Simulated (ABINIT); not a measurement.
# Soft modes of Sb

Sb, cubic, space group Fm3̄m (No. 225); a = 4.689 Å. Frequencies computed with LDA in ABINIT by linear response on a 4 × 4 × 4 mesh of wavevectors (a plane-wave cutoff of 980 eV and 8 × 8 × 8 k-points), at the computed lattice constants.

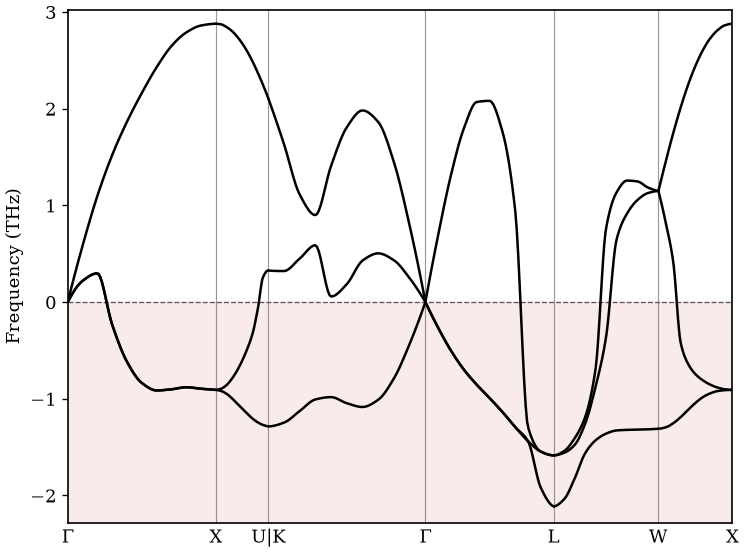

What lies below zero in the plot are imaginary frequencies. Three branches dip below zero; the softest mode has 2.11i THz, at L. In the harmonic approximation the energy therefore falls when the atoms are displaced along that mode, so this structure of Sb isn't a minimum of the energy with LDA. Whether the structure survives at higher temperature isn't settled by this: that takes anharmonic calculations.

This is not the usual form of Sb, which has the space group R3̄m.

Measured cost of this study's runs, whether or not they are used above (ABINIT, LDA, Sb, 1 atom, k-mesh 8×8×8, cutoff 36 Ha), on shared hosts:

| run | q-mesh | hardware | wall time |
| --- | --- | --- | --- |
| single point | – | 4 MPI ranks of Intel Xeon Platinum 8488C (Sapphire Rapids) | 17 s |
| phonons by linear response | 4×4×4 | 4 MPI ranks of Intel Xeon Platinum 8488C (Sapphire Rapids) | 39 min |
| phonon dispersion | 4×4×4 | 1 thread of Intel Xeon Platinum 8488C (Sapphire Rapids) | 0.88 s |

Each time is that of one step. Some steps read the files of earlier runs, which need not all be listed here.
